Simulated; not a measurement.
Geometry relaxation of Th$_{2}$Ge$_{3}$ (part 1 of 2)

- system: Th$_{2}$Ge$_{3}$ (P-6m2, 5 atoms in the cell)
- method: DFT PBE, scalar-relativistic, plane waves, PAW, no spin polarisation

The structure derives from a Materials Project entry. Figures and captions count atoms from 1; the log counts them from 0 in places.

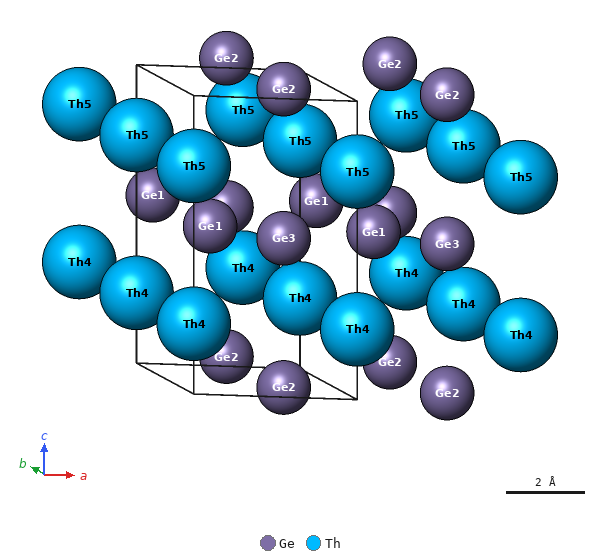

Fig. 1: The structure as given in the input (spheres-only view of the cell of the calculation, repeated 2 × 2 × 1, seen slightly off an axis; atoms are numbered from 1 in the order of the input).

Input:
```yaml
crystal:
  lattice:
    - [4.3077048789, 0.0, 0.0]
    - [-2.1538524394, 3.7305818571, 0.0]
    - [0.0, 0.0, 7.9045686393]
  atoms:
    - { symbol: Ge, position: [0.3333333333, 0.6666666667, 0.5] }
    - { symbol: Ge, position: [0.6666666667, 0.3333333333, 0.0] }
    - { symbol: Ge, position: [0.6666666667, 0.3333333333, 0.5] }
    - { symbol: Th, position: [0.0, 0.0, 0.235484457] }
    - { symbol: Th, position: [0.0, 0.0, 0.764515543] }
basis:
  ecutwfc: 420
  ecutrho_ratio: 4
kpoints:
  mp_grid: { grid: [6, 6, 4] }
hamiltonian:
  xc: pbe
scf:
  occupations: { method: gaussian, width: 0.05 }
output:
  forces: true
  stress: true
  eigenvalues: true
relax:
  f_tol: 0.01
  max_steps: 40
  cell: { stress_tol: 0.1, fix: [volume] }
```

Hardware: 8 threads of Arm Neoverse V1, 24 GiB of memory available, shared host.

Launch command:
```bash
dft run input.yaml --threads 8 --pin off --max-ram 12288MiB --backend cpu --events-out ev --progress --plain --runs-dir out
```

Output:
```
Engine: dft, aarch64-unknown-linux-gnu
Pseudopotentials: kind: paw
Pseudopotential: Ge, paw, valence charge 14, recommended cutoff 420 eV (normal), Ge.paw
Pseudopotential: Th, paw, valence charge 12, recommended cutoff 420 eV (normal), Th.paw
Functional definition: PBE
  parameter kappa = 0.804
  parameter beta = 0.06672455060314922
  exchange = pbe_x(kappa = kappa, mu = beta*pi^2/3)
  correlation = pbe_c(beta = beta)
Crystal: 5 atoms, lattice volume = 127.028 Å³
Basis set: ecut = 420 eV, 2409 PW (Γ), exchange–correlation on 60×60×108 points (8 copies of the dense FFT grid, shifted against one another)
Bands: 40, of which v1, the nominal top of the filled ones, is band 33 counted from 1 (32 counted from 0)
Symmetry: 12 space group operations
Space group: P-6m2 (ITA 187), of the structure as read, at distance tolerance 5.0e-5 Å
k-points: 21 of 144 (time reversal used)
Non-local potential: Ge, projectors of the file, l = 0: 2, l = 1: 2, l = 2: 3, l = 3: 1
Non-local potential: Th, projectors of the file, l = 0: 3, l = 1: 2, l = 2: 2, l = 3: 3
PAW form: soft (Blöchl's): semilocal exchange-correlation on the pseudo side does not see the compensation charge
PAW one-centre angular grid: Ge, 590 points (default); XC on 64 Gauss nodes
PAW one-centre angular grid: Th, 590 points (default); XC on 64 Gauss nodes
Initial density: superposition of atomic densities (neutral atoms: chi_scale 0, normalization atom), corrected by the library's trained network
Initial wavefunctions: pseudopotential atomic-orbital guess
Functional: x = pbe(κ = 0.804, μ = 0.2195149727645171), c = pbe(β = 0.06672455060314922)
SCF iter   1: F=—  HF=-39354.901153 eV  |F-HF|=—  |Δ(HF+E_count)|=         —  Δρ=4.67e-3  dr2=9.55e-2  ethr=1.77e-3  ⟨swp⟩=5.1  Hψ=3069  notcnv=0
preconditioner: auto → Resta (q_TF=auto, 2.446 Å⁻¹)  ε∞=3.2  [insulator: Δε(μ)=0.081 eV  Ē_g=17.642 eV  σ=0.050 eV  W_gap=0.75  n_scr=36 (ndim 8)  ℏωp=25.9 eV  f_vac=0.000  D(μ)=3.57/eV (n_scr^D=22)  ε∞_Penn≈3.2]
SCF iter   2: F=—  HF=-39354.889663 eV  |F-HF|=—  |Δ(HF+E_count)|=   1.15e-2  Δρ=2.23e-3  dr2=1.43e-2  ethr=1.45e-4  ⟨swp⟩=2.9  Hψ=1363  notcnv=0  defer=43
preconditioner: auto → Kerker (q_TF=auto, 2.446 Å⁻¹)  [metal: Δε(μ)=0.039 eV  Ē_g=17.665 eV  σ=0.050 eV  W_gap=0.39  n_scr=36 (ndim 8)  ℏωp=25.9 eV  f_vac=0.000  D(μ)=4.85/eV (n_scr^D=36)]
SCF iter   3: F=—  HF=-39354.888465 eV  |F-HF|=—  |Δ(HF+E_count)|=   1.20e-3  Δρ=1.55e-3  dr2=2.33e-3  ethr=2.16e-5  ⟨swp⟩=2.3  Hψ=1037  notcnv=0  defer=43
SCF iter   4: F=—  HF=-39354.889111 eV  |F-HF|=—  |Δ(HF+E_count)|=   6.46e-4  Δρ=3.68e-4  dr2=3.24e-4  ethr=3.53e-6  ⟨swp⟩=2.3  Hψ=1238  notcnv=0  defer=43
SCF iter   5: F=—  HF=-39354.888993 eV  |F-HF|=—  |Δ(HF+E_count)|=   1.17e-4  Δρ=1.42e-4  dr2=3.96e-5  ethr=4.90e-7  ⟨swp⟩=2.0  Hψ=1449  notcnv=0  defer=43
SCF iter   6: F=—  HF=-39354.888985 eV  |F-HF|=—  |Δ(HF+E_count)|=   8.25e-6  Δρ=4.16e-5  dr2=5.57e-6  ethr=6.00e-8  ⟨swp⟩=2.0  Hψ=1018  notcnv=0  defer=43
SCF iter   7: F=—  HF=-39354.888985 eV  |F-HF|=—  |Δ(HF+E_count)|=   2.86e-7  Δρ=1.95e-5  dr2=5.47e-7  ethr=8.44e-9  ⟨swp⟩=2.0  Hψ=1243  notcnv=0  defer=43
SCF iter   8: F=—  HF=-39354.888985 eV  |F-HF|=—  |Δ(HF+E_count)|=   2.52e-7  Δρ=9.53e-6  dr2=1.31e-7  ethr=1.52e-10  ⟨swp⟩=12.2  Hψ=3959  notcnv=0
SCF iter   9: F=-39354.888985 eV  HF=-39354.888985 eV  |F-HF|=2.68e-9  |Δ(HF+E_count)|=   2.04e-8  Δρ=3.09e-6  dr2=1.60e-8  ethr=1.52e-10  ⟨swp⟩=4.0  Hψ=2627  notcnv=0
SCF 1 converged in 9 iterations: F = -39354.888985 eV  dr2 = 1.60e-8
  greatest PAW one-centre occupation: 0.998 electrons in one spin orbital (limit 2), on the Ge atom at site 0 (counted from 0), in its partial waves of l = 2
relax step   1: F+E_penalty+E_count = -39354.88898455 eV  Δ(F+E_penalty+E_count) = +0.000e0 eV  max|allowed force component| = 1.406e-2 eV/Å  Δτ_max = 0.0000 Å  P = -0.033 GPa  Ω = 127.028 Å³  fix = [volume]  reactions: volume -0.033 GPa  (9 SCF iters, dr2 threshold 1.00e-7 eV, accepted)
Initial density: handed on by an earlier stage of this run
Initial wavefunctions: those handed on with the density
iter 1 solved again at ethr=4.52e-7 eV; its pass at ethr=3.10e-3 eV (dr2=2.98e-4 eV) is discarded
SCF iter   1: F=—  HF=-39354.888995 eV  |F-HF|=—  |Δ(HF+E_count)|=         —  Δρ=2.24e-4  dr2=3.22e-4  ethr=4.52e-7  ⟨swp⟩=3.3  Hψ=4674  notcnv=0
preconditioner: auto → Kerker (q_TF=auto, 2.446 Å⁻¹)  [metal: Δε(μ)=0.045 eV  Ē_g=17.651 eV  σ=0.050 eV  W_gap=0.43  n_scr=36 (ndim 8)  ℏωp=25.9 eV  f_vac=0.000  D(μ)=4.53/eV (n_scr^D=36)]
SCF iter   2: F=—  HF=-39354.888970 eV  |F-HF|=—  |Δ(HF+E_count)|=   2.51e-5  Δρ=1.32e-4  dr2=1.32e-4  ethr=4.52e-7  ⟨swp⟩=1.0  Hψ=840  notcnv=0
SCF iter   3: F=—  HF=-39354.888948 eV  |F-HF|=—  |Δ(HF+E_count)|=   2.19e-5  Δρ=3.58e-5  dr2=2.37e-6  ethr=2.01e-7  ⟨swp⟩=2.0  Hψ=944  notcnv=0
SCF iter   4: F=—  HF=-39354.888943 eV  |F-HF|=—  |Δ(HF+E_count)|=   5.50e-6  Δρ=1.64e-5  dr2=5.99e-7  ethr=3.59e-9  ⟨swp⟩=2.0  Hψ=1493  notcnv=0
SCF iter   5: F=—  HF=-39354.888943 eV  |F-HF|=—  |Δ(HF+E_count)|=   1.02e-7  Δρ=4.99e-6  dr2=6.79e-8  ethr=9.07e-10  ⟨swp⟩=2.0  Hψ=1276  notcnv=0
SCF iter   6: F=—  HF=-39354.888943 eV  |F-HF|=—  |Δ(HF+E_count)|=   9.38e-9  Δρ=2.12e-6  dr2=1.29e-8  ethr=1.87e-11  ⟨swp⟩=6.5  Hψ=3534  notcnv=0
SCF iter   7: F=-39354.888943 eV  HF=-39354.888943 eV  |F-HF|=2.34e-9  |Δ(HF+E_count)|=   2.55e-9  Δρ=1.22e-6  dr2=2.80e-9  ethr=1.87e-11  ⟨swp⟩=4.0  Hψ=2522  notcnv=0
SCF 2 converged in 7 iterations: F = -39354.888943 eV  dr2 = 2.80e-9
relax step   2: F+E_penalty+E_count = -39354.88894265 eV  Δ(F+E_penalty+E_count) = +4.190e-5 eV  max|allowed force component| = 3.407e-2 eV/Å  Δτ_max = 0.0034 Å  P = -0.032 GPa  Ω = 127.028 Å³  energy of the carried Pulay correction = +1.395e-15 eV  fix = [volume]  (7 SCF iters, dr2 threshold 1.24e-8 eV, rejected (line search))
iter 1 solved again at ethr=2.74e-7 eV; its pass at ethr=3.10e-3 eV (dr2=1.81e-4 eV) is discarded
SCF iter   1: F=—  HF=-39354.889064 eV  |F-HF|=—  |Δ(HF+E_count)|=         —  Δρ=1.62e-4  dr2=1.92e-4  ethr=2.74e-7  ⟨swp⟩=2.1  Hψ=3981  notcnv=0
preconditioner: auto → Kerker (q_TF=auto, 2.446 Å⁻¹)  [metal: Δε(μ)=0.043 eV  Ē_g=17.653 eV  σ=0.050 eV  W_gap=0.42  n_scr=36 (ndim 8)  ℏωp=25.9 eV  f_vac=0.000  D(μ)=4.64/eV (n_scr^D=36)]
SCF iter   2: F=—  HF=-39354.889046 eV  |F-HF|=—  |Δ(HF+E_count)|=   1.78e-5  Δρ=9.72e-5  dr2=8.33e-5  ethr=2.74e-7  ⟨swp⟩=1.0  Hψ=840  notcnv=0
SCF iter   3: F=—  HF=-39354.889024 eV  |F-HF|=—  |Δ(HF+E_count)|=   2.16e-5  Δρ=2.69e-5  dr2=7.57e-7  ethr=1.26e-7  ⟨swp⟩=2.0  Hψ=963  notcnv=0
SCF iter   4: F=—  HF=-39354.889024 eV  |F-HF|=—  |Δ(HF+E_count)|=   4.02e-7  Δρ=1.28e-5  dr2=2.64e-7  ethr=1.15e-9  ⟨swp⟩=2.0  Hψ=1496  notcnv=0
SCF iter   5: F=—  HF=-39354.889024 eV  |F-HF|=—  |Δ(HF+E_count)|=   3.78e-8  Δρ=4.15e-6  dr2=9.94e-8  ethr=4.00e-10  ⟨swp⟩=2.0  Hψ=1277  notcnv=0
SCF iter   6: F=—  HF=-39354.889024 eV  |F-HF|=—  |Δ(HF+E_count)|=   1.57e-8  Δρ=1.82e-6  dr2=1.60e-8  ethr=1.51e-10  ⟨swp⟩=2.0  Hψ=1270  notcnv=0
SCF iter   7: F=—  HF=-39354.889024 eV  |F-HF|=—  |Δ(HF+E_count)|=   3.39e-9  Δρ=1.01e-6  dr2=2.50e-9  ethr=2.42e-11  ⟨swp⟩=2.0  Hψ=1491  notcnv=0
SCF iter   8: F=-39354.889024 eV  HF=-39354.889024 eV  |F-HF|=2.91e-11  |Δ(HF+E_count)|=  1.53e-10  Δρ=3.02e-7  dr2=1.70e-10  ethr=1.00e-12  ⟨swp⟩=3.5  Hψ=3839  notcnv=0
SCF 3 converged in 8 iterations: F = -39354.889024 eV  dr2 = 1.70e-10
relax step   3: F+E_penalty+E_count = -39354.88902441 eV  Δ(F+E_penalty+E_count) = -3.986e-5 eV  max|allowed force component| = 4.297e-4 eV/Å  Δτ_max = 0.0009 Å  P = -0.032 GPa  Ω = 127.028 Å³  energy of the carried Pulay correction = +7.226e-17 eV  fix = [volume]  reactions: volume -0.032 GPa  (8 SCF iters, accepted)
Initial wavefunctions: pseudopotential atomic-orbital guess (no wavefunctions were taken with the density)
iter 1 solved again at ethr=1.27e-7 eV; its pass at ethr=3.10e-3 eV (dr2=8.40e-5 eV) is discarded
SCF iter   1: F=—  HF=-39354.889045 eV  |F-HF|=—  |Δ(HF+E_count)|=         —  Δρ=8.13e-7  dr2=4.82e-10  ethr=1.27e-7  ⟨swp⟩=4.1  Hψ=5673  notcnv=0
eigensolver tolerance schedule: the retry pair's looser diagonalisation over-reported the residual by 174185.47 of it (diagonalisation noise at an unbounded share of the residual, at the tolerance the schedule requests for it); recorded, not acted on — ethr = c·dr2/N_el stays at c = 1.0e-1
preconditioner: auto → Kerker (q_TF=auto, 2.446 Å⁻¹)  [metal: Δε(μ)=0.042 eV  Ē_g=17.653 eV  σ=0.050 eV  W_gap=0.41  n_scr=36 (ndim 8)  ℏωp=25.9 eV  f_vac=0.000  D(μ)=4.60/eV (n_scr^D=36)]
SCF iter   2: F=—  HF=-39354.889029 eV  |F-HF|=—  |Δ(HF+E_count)|=   1.63e-5  Δρ=5.77e-7  dr2=2.76e-10  ethr=1.00e-12  ⟨swp⟩=4.5  Hψ=2545  notcnv=0
SCF iter   3: F=-39354.889029 eV  HF=-39354.889029 eV  |F-HF|=4.37e-11  |Δ(HF+E_count)|=  2.18e-11  Δρ=4.08e-7  dr2=1.59e-10  ethr=1.00e-12  ⟨swp⟩=7.6  Hψ=3136  notcnv=0
SCF 4 converged in 3 iterations: F = -39354.889029 eV  dr2 = 1.59e-10
relax step   4: F+E_penalty+E_count = -39354.88902896 eV  Δ(F+E_penalty+E_count) = -4.545e-6 eV  max|allowed force component| = 4.288e-4 eV/Å  Δτ_max = 0.0000 Å  P = -0.032 GPa  Ω = 127.028 Å³  fix = [volume]  reactions: volume -0.032 GPa  stress off target by 2.66e-2 GPa on what of the cell is left free  SCF on the basis re-selected at this cell (its energy is not comparable with the rows above)  (3 SCF iters)
```

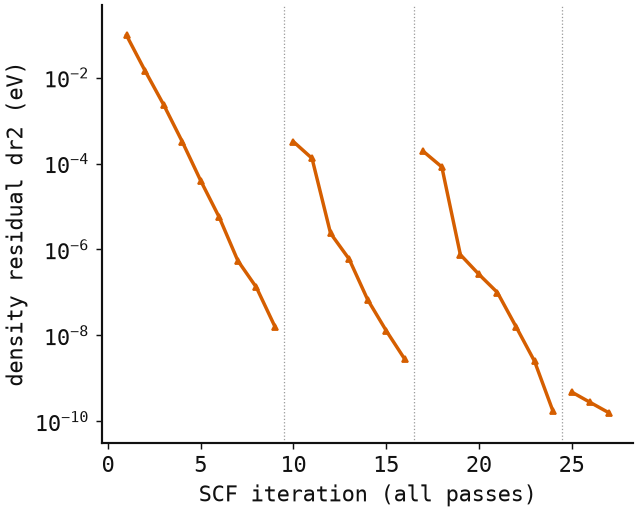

Fig. 2: Convergence of the self-consistent field: density residual dr2 against the SCF iteration. The dotted lines part the SCF passes of the relaxation: geometry steps, rejected trials and re-solves on a re-selected basis. The passes take 9, 7, 8 and 3 iterations.

Time and hardware: the PBE fixed-volume relaxation behind this (5 atoms in its input) took 6.9 s (wall time) on 8 threads of Arm Neoverse V1. The machine was shared, so the time is rough. The program was a development build.
